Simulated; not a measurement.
# W: electron bands

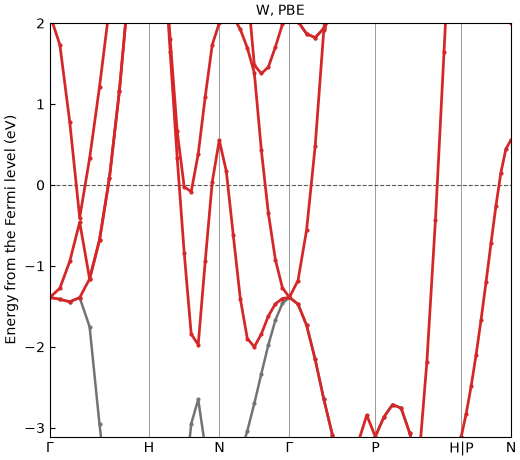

Tungsten (W) (space group Im3̄m, No. 229); a = 3.165 Å. The bands below were taken from a PBE calculation by the program (a plane-wave cutoff of 420 eV and 10 × 10 × 10 k-points). Dots are the computed points. Zero is the Fermi level.

There is no gap: three bands pass through the Fermi level on the path. The lowest of them runs from −3.54 eV between P and Γ (about 30 % of the way from P) to 5.01 eV at H. Another, higher up, runs from −1.39 eV at Γ to 5.01 eV at H. Spin–orbit coupling is left out; with W in the crystal it would split and shift some of these bands, gaps included.

Cost of the run (SCF and bands, PBE, W, 1 atom, k-mesh 10×10×10, cutoff 420 eV): 0.93 s of wall time on 4 threads of AMD EPYC 9R45 (Zen 5), shared host.
